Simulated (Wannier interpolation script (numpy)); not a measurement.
# Hf: spin Hall effect against filling

Hafnium (Hf) in the hexagonal space group P6₃/mmc; a = 3.197 Å and c = 5.058 Å. PBEsol with spin–orbit coupling in the unnamed code, Wannier interpolation from 5 × 5 × 3 to 75 × 75 × 45 k-points, with Fermi occupations at 300 K. Here σ^z_xy means spin along z carried along x by a field along y, in units of (ħ/e) S/cm; papers that use ħ/2e print twice the number. Here x lies along a and z along c.

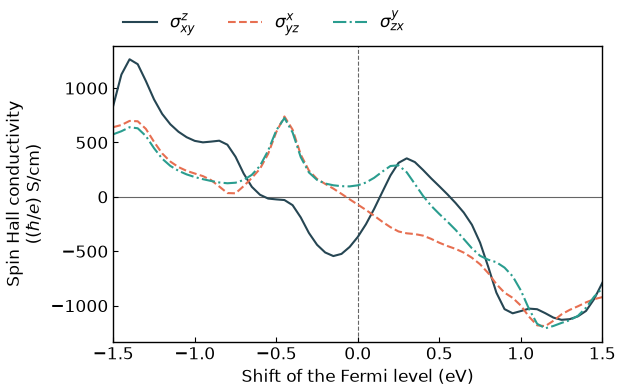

The component σ^z_xy of the neutral crystal, at zero shift, is −368 (ħ/e) S/cm. A shift by up to 0.1 eV either way takes it anywhere between −524 and −112 (ħ/e) S/cm. σ^z_xy changes sign at about −0.55, +0.15 and +0.55 eV. σ^z_xy lies farthest from zero at −1.40 eV, with 1260 (ħ/e) S/cm. Quantum ESPRESSO, with its own potentials, gives −396 (ħ/e) S/cm for the same cell (σ^z_xy). Small kinks in the curve can come from the finite mesh. The other components shown are σ^x_yz = −71 and σ^y_zx = 106 (ħ/e) S/cm at the Fermi level, so the response depends on how spin and current lie to the crystal axes. Moving along the axis means filling or emptying the same bands, so it only hints at what an alloy would do. This is the intrinsic part alone; skew scattering and side jump are left out.

Unless a measurement is named, the values are calculated.

Measured cost: 66 s on 2 threads of Arm Neoverse V2, shared host (Wannier interpolation script, sums over meshes up to 75×75×45, PBEsol, spin-orbit, Hf, 2 atoms, k-mesh 5×5×3, cutoff 420 eV). The earlier runs whose files it reads are not counted.
